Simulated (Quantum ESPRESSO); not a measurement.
Ti2C: relaxation of cell and atoms (part 1 of 2)

- system: Ti2C (P1, 3 atoms in the cell)
- method: Kohn-Sham DFT of a periodic cell, PBE with D3, SPMS 1.0 PBE, no spin polarisation (Quantum ESPRESSO 7.5)

The structure derives from a Materials Project entry.

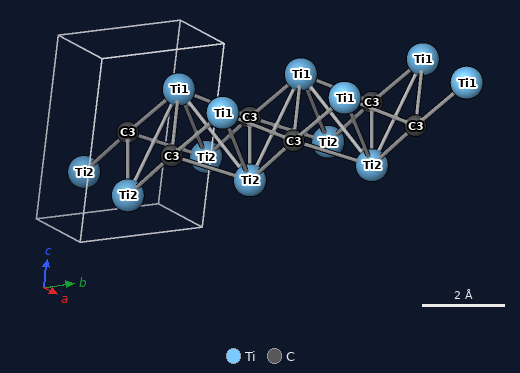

Fig. 1: The structure as given in the input (ball-and-stick view of the reduced cell, repeated 2 × 3 × 1, seen slightly off an axis; atoms are numbered from 1 in the order of the input). An atom can appear more than once, as a periodic image.

**The input**
```
&CONTROL
  calculation = 'vc-relax'
  prefix = 'pwscf'
  outdir = './tmp'
  pseudo_dir = './pseudo'
  tprnfor = .true.
  tstress = .true.
  disk_io = 'low'
  nstep = 40
  forc_conv_thr = 0.0004
  etot_conv_thr = 1d-05
/
&SYSTEM
  ibrav = 0
  nat = 3
  ntyp = 2
  ecutwfc = 70
  nbnd = 21
  occupations = 'smearing'
  smearing = 'mv'
  degauss = 0.00367493
  vdw_corr = 'grimme-d3'
  dftd3_version = 3
/
&ELECTRONS
  conv_thr = 1d-07
  electron_maxstep = 120
  mixing_beta = 0.5
/
&IONS
  ion_dynamics = 'bfgs'
/
&CELL
  cell_dynamics = 'bfgs'
  press = 0
  press_conv_thr = 0.3
/
ATOMIC_SPECIES
Ti    47.8670 22_Ti_12_2.0_2.8_pbe_n_v1.0.upf
C     12.0110 06_C_4_1.2_1.2_pbe_n_v1.0.upf
CELL_PARAMETERS angstrom
   1.5406981800    0.8895225100    4.8137698500
  -1.5406981800    0.8895225100    4.8137698500
   0.0000000000   -1.7790450200    4.8137698500
ATOMIC_POSITIONS crystal
Ti     0.2340220500    0.2536468100    0.2504257100
Ti     0.7430263900    0.7626511500    0.7594300500
C      0.5229515600    0.4837020300    0.4901442300
K_POINTS automatic
4 4 4 1 1 1
```

Run on 1 thread of Intel Xeon (Sapphire Rapids), 16 GiB of memory available, shared host.

Command:
```bash
OMP_NUM_THREADS=1 pw.x -in pw.in > pw.out
```

**What the program printed**
```
This program is part of the open-source Quantum ESPRESSO suite
     for quantum simulation of materials; please cite
         "P. Giannozzi et al., J. Phys.:Condens. Matter 21 395502 (2009);
         "P. Giannozzi et al., J. Phys.:Condens. Matter 29 465901 (2017);
         "P. Giannozzi et al., J. Chem. Phys. 152 154105 (2020);
          URL
     in publications or presentations arising from this work. More details at

     G-vector sticks info
     --------------------
     sticks:   dense  smooth     PW     G-vecs:    dense   smooth      PW
     Sum        1195    1195    375                21127    21127    3675

     Using Slab Decomposition

     bravais-lattice index     =            0
     lattice parameter (alat)  =       9.6981  a.u.
     unit-cell volume          =     267.1208 (a.u.)^3
     number of atoms/cell      =            3
     number of atomic types    =            2
     number of electrons       =        28.00
     number of Kohn-Sham states=           21
     kinetic-energy cutoff     =      70.0000  Ry
     charge density cutoff     =     280.0000  Ry
     scf convergence threshold =      1.0E-07
     mixing beta               =       0.5000
     number of iterations used =            8  plain     mixing
     energy convergence thresh.=      1.0E-05
     force convergence thresh. =      4.0E-04
     press convergence thresh. =      3.0E-01
     Exchange-correlation= PBE
                           (   1   4   3   4   0   0   0)
     nstep                     =           40

     celldm(1)=   9.698067  celldm(2)=   0.000000  celldm(3)=   0.000000
     celldm(4)=   0.000000  celldm(5)=   0.000000  celldm(6)=   0.000000

     crystal axes: (cart. coord. in units of alat)
               a(1) = (   0.300214   0.173329   0.937992 )
               a(2) = (  -0.300214   0.173329   0.937992 )
               a(3) = (   0.000000  -0.346658   0.937992 )

     reciprocal axes: (cart. coord. in units 2 pi/alat)
               b(1) = (  1.665477  0.961564  0.355369 )
               b(2) = ( -1.665477  0.961564  0.355369 )
               b(3) = ( -0.000000 -1.923128  0.355369 )

     PseudoPot. # 1 for Ti read from file:
     22_Ti_12_2.0_2.8_pbe_n_v1.0.upf
     Pseudo is Norm-conserving + core correction, Zval = 12.0
     Generated using ONCVPSP code by D. R. Hamann
     Using radial grid of 1584 points,  6 beta functions with:
                l(1) =   0
                l(2) =   0
                l(3) =   1
                l(4) =   1
                l(5) =   2
                l(6) =   2

     PseudoPot. # 2 for C  read from file:
     06_C_4_1.2_1.2_pbe_n_v1.0.upf
     Pseudo is Norm-conserving + core correction, Zval =  4.0
     Generated using ONCVPSP code by D. R. Hamann
     Using radial grid of 1246 points,  4 beta functions with:
                l(1) =   0
                l(2) =   0
                l(3) =   1
                l(4) =   1

     atomic species   valence    mass     pseudopotential
     Ti               12.00    47.86700     Ti( 1.00)
     C                 4.00    12.01100     C ( 1.00)

     No symmetry found

   Cartesian axes

     site n.     atom                  positions (alat units)
         1        Ti     tau(   1) = (  -0.0058916  -0.0022849   0.6923266  )
         2        Ti     tau(   2) = (  -0.0058916  -0.0022849   2.1246523  )
         3        C      tau(   3) = (   0.0117833   0.0045698   1.4039840  )

     --------------------------------------------
     DFT-D3 Dispersion Correction (3-body terms):
     --------------------------------------------
       Reference C6 values for interpolation:

         atom   Coordination number   C6
         C          0.000            98.23
         C          0.987            86.49
         C          1.998            58.72
         C          2.999            51.56
         C          3.984            36.41
         Ti         0.000          2723.84
         Ti         1.830           604.00
         Ti         3.868           643.18

       Values used:

         atom   Coordination number  R0_AB[au]  C6      C8
         Ti        12.151            3.557    643.18  76289.64
         Ti        12.165            3.557    643.18  76289.64
         C          5.985            2.750     36.41   1053.14

         Molecular C6 ( Ry / a.u.^6 ) =      3184.80

     number of k points=    32  Marzari-Vanderbilt smearing, width (Ry)=  0.0037
                       cart. coord. in units 2pi/alat
        k(    1) = (  -0.0000000   0.0000000   0.1332634), wk =   0.0625000
        k(    2) = (  -0.0000000  -0.4807819   0.2221057), wk =   0.0625000
        k(    3) = (   0.0000000   0.9615638  -0.0444211), wk =   0.0625000
        k(    4) = (   0.0000000   0.4807819   0.0444211), wk =   0.0625000
        k(    5) = (  -0.4163693  -0.2403909   0.3109480), wk =   0.0625000
        k(    6) = (  -0.4163693   1.2019547   0.0444211), wk =   0.0625000
        k(    7) = (  -0.4163693   0.7211728   0.1332634), wk =   0.0625000
        k(    8) = (   0.8327387   0.4807819  -0.2221057), wk =   0.0625000
        k(    9) = (   0.0000000   0.0000000   0.3997903), wk =   0.0625000
        k(   10) = (   0.0000000   1.4423457   0.1332634), wk =   0.0625000
        k(   11) = (   0.4163693   0.2403909   0.2221057), wk =   0.0625000
        k(   12) = (  -0.4163693   0.2403909   0.2221057), wk =   0.0625000
        k(   13) = (  -0.8327387  -0.4807819  -0.0444211), wk =   0.0625000
        k(   14) = (   0.8327387  -0.4807819  -0.0444211), wk =   0.0625000
        k(   15) = (  -0.4163693  -0.2403909   0.0444211), wk =   0.0625000
        k(   16) = (   0.4163693  -0.2403909   0.0444211), wk =   0.0625000
        k(   17) = (  -0.4163693   0.2403909  -0.3109480), wk =   0.0625000
        k(   18) = (   0.0000000   0.4807819   0.3109480), wk =   0.0625000
        k(   19) = (  -0.4163693  -1.2019547  -0.0444211), wk =   0.0625000
        k(   20) = (  -0.8327387  -0.9615638   0.0444211), wk =   0.0625000
        k(   21) = (   1.2491080  -0.2403909   0.0444211), wk =   0.0625000
        k(   22) = (  -0.8327387   0.9615638  -0.0444211), wk =   0.0625000
        k(   23) = (   1.2491080   0.2403909  -0.0444211), wk =   0.0625000
        k(   24) = (  -0.4163693  -0.7211728  -0.1332634), wk =   0.0625000
        k(   25) = (  -0.4163693  -0.7211728   0.1332634), wk =   0.0625000
        k(   26) = (   0.8327387   0.0000000   0.1332634), wk =   0.0625000
        k(   27) = (  -0.4163693   0.7211728  -0.1332634), wk =   0.0625000
        k(   28) = (   0.8327387  -0.0000000  -0.1332634), wk =   0.0625000
        k(   29) = (   0.8327387  -0.4807819   0.2221057), wk =   0.0625000
        k(   30) = (  -0.0000000  -0.9615638  -0.2221057), wk =   0.0625000
        k(   31) = (  -1.2491080  -0.7211728   0.1332634), wk =   0.0625000
        k(   32) = (   1.2491080  -0.7211728   0.1332634), wk =   0.0625000

     Dense  grid:    21127 G-vectors     FFT dimensions: (  54,  54,  54)

     Initial potential from superposition of free atoms

     starting charge      27.9968, renormalised to      28.0000
     Starting wfcs are   24 randomized atomic wfcs

     Self-consistent Calculation

     iteration #  1     ecut=    70.00 Ry     beta= 0.50
     Davidson diagonalization with overlap
     ethr =  1.00E-02,  avg # of iterations =  2.1

     total energy              =    -246.36717339 Ry
     estimated scf accuracy    <       1.17235292 Ry

     iteration #  2     ecut=    70.00 Ry     beta= 0.50
     Davidson diagonalization with overlap
     ethr =  4.19E-03,  avg # of iterations =  3.8

     total energy              =    -246.64912016 Ry
     estimated scf accuracy    <       1.40839548 Ry

     iteration #  3     ecut=    70.00 Ry     beta= 0.50
     Davidson diagonalization with overlap
     ethr =  4.19E-03,  avg # of iterations =  3.2

     total energy              =    -246.87579928 Ry
     estimated scf accuracy    <       0.12408937 Ry

     iteration #  4     ecut=    70.00 Ry     beta= 0.50
     Davidson diagonalization with overlap
     ethr =  4.43E-04,  avg # of iterations =  2.0

     total energy              =    -246.89055192 Ry
     estimated scf accuracy    <       0.01013798 Ry

     iteration #  5     ecut=    70.00 Ry     beta= 0.50
     Davidson diagonalization with overlap
     ethr =  3.62E-05,  avg # of iterations =  5.3

     total energy              =    -246.89102515 Ry
     estimated scf accuracy    <       0.00251789 Ry

     iteration #  6     ecut=    70.00 Ry     beta= 0.50
     Davidson diagonalization with overlap
     ethr =  8.99E-06,  avg # of iterations =  4.0

     total energy              =    -246.89151662 Ry
     estimated scf accuracy    <       0.00096971 Ry

     iteration #  7     ecut=    70.00 Ry     beta= 0.50
     Davidson diagonalization with overlap
     ethr =  3.46E-06,  avg # of iterations =  1.6

     total energy              =    -246.89146064 Ry
     estimated scf accuracy    <       0.00020436 Ry

     iteration #  8     ecut=    70.00 Ry     beta= 0.50
     Davidson diagonalization with overlap
     ethr =  7.30E-07,  avg # of iterations =  4.1

     total energy              =    -246.89154023 Ry
     estimated scf accuracy    <       0.00012004 Ry

     iteration #  9     ecut=    70.00 Ry     beta= 0.50
     Davidson diagonalization with overlap
     ethr =  4.29E-07,  avg # of iterations =  2.3

     total energy              =    -246.89155000 Ry
     estimated scf accuracy    <       0.00000834 Ry

     iteration # 10     ecut=    70.00 Ry     beta= 0.50
     Davidson diagonalization with overlap
     ethr =  2.98E-08,  avg # of iterations =  4.9

     total energy              =    -246.89155362 Ry
     estimated scf accuracy    <       0.00000156 Ry

[... 45 further cycles ...]
     iteration #  5     ecut=    70.00 Ry     beta= 0.50
     Davidson diagonalization with overlap
     ethr =  1.33E-05,  avg # of iterations =  3.7

     total energy              =    -246.89788870 Ry
     estimated scf accuracy    <       0.01397299 Ry

     iteration #  6     ecut=    70.00 Ry     beta= 0.50
     Davidson diagonalization with overlap
     ethr =  1.33E-05,  avg # of iterations =  2.0

     total energy              =    -246.89851255 Ry
     estimated scf accuracy    <       0.00170329 Ry

     iteration #  7     ecut=    70.00 Ry     beta= 0.50
     Davidson diagonalization with overlap
     ethr =  6.08E-06,  avg # of iterations =  3.2

     total energy              =    -246.89869290 Ry
     estimated scf accuracy    <       0.00005924 Ry

     iteration #  8     ecut=    70.00 Ry     beta= 0.50
     Davidson diagonalization with overlap
     ethr =  2.12E-07,  avg # of iterations =  4.8

     total energy              =    -246.89873160 Ry
     estimated scf accuracy    <       0.00012172 Ry

     iteration #  9     ecut=    70.00 Ry     beta= 0.50
     Davidson diagonalization with overlap
     ethr =  2.12E-07,  avg # of iterations =  2.9

     total energy              =    -246.89873224 Ry
     estimated scf accuracy    <       0.00001944 Ry

     iteration # 10     ecut=    70.00 Ry     beta= 0.50
     Davidson diagonalization with overlap
     ethr =  6.94E-08,  avg # of iterations =  4.2

     total energy              =    -246.89873739 Ry
     estimated scf accuracy    <       0.00000101 Ry

     iteration # 11     ecut=    70.00 Ry     beta= 0.50
     Davidson diagonalization with overlap
     ethr =  3.62E-09,  avg # of iterations =  3.2

     total energy              =    -246.89873756 Ry
     estimated scf accuracy    <       0.00000001 Ry

     iteration # 12     ecut=    70.00 Ry     beta= 0.50
     Davidson diagonalization with overlap
     ethr =  4.24E-11,  avg # of iterations =  4.7

     total energy              =    -246.89873758 Ry
     estimated scf accuracy    <       0.00000001 Ry

     iteration # 13     ecut=    70.00 Ry     beta= 0.50
     Davidson diagonalization with overlap
     ethr =  3.99E-11,  avg # of iterations =  2.0

     total energy              =    -246.89873758 Ry
     estimated scf accuracy    <          1.7E-09 Ry

     iteration # 14     ecut=    70.00 Ry     beta= 0.50
     Davidson diagonalization with overlap
     ethr =  5.99E-12,  avg # of iterations =  3.2

     End of self-consistent calculation

          k = 0.0000 0.0000 0.1361 (  2597 PWs)   bands (ev):

   -42.6675 -42.5611 -19.2547 -18.7204 -18.7203 -18.6742 -18.6409 -18.6407
     2.5887   8.9819  11.4914  11.4920  12.2076  14.5546  14.5551  14.9978
    15.9572  15.9573  17.0519  17.0523  18.1635

          k = 0.0000-0.4835 0.2268 (  2565 PWs)   bands (ev):

   -42.6241 -42.5577 -19.1379 -18.8941 -18.8371 -18.7437 -18.7265 -18.7001
     3.3374   9.9097  10.2770  11.5919  12.4267  13.5400  14.3778  15.3633
    15.6267  16.4717  16.5858  17.6240  19.6056

          k =-0.0000 0.9671-0.0453 (  2562 PWs)   bands (ev):
```

Run time: the PBE+D3 cell relaxation behind this (3 atoms in its input) took 4.9 min of wall time on one thread of Intel Xeon Platinum 8488C (Sapphire Rapids). The machine was shared with other jobs, which can slow a run.
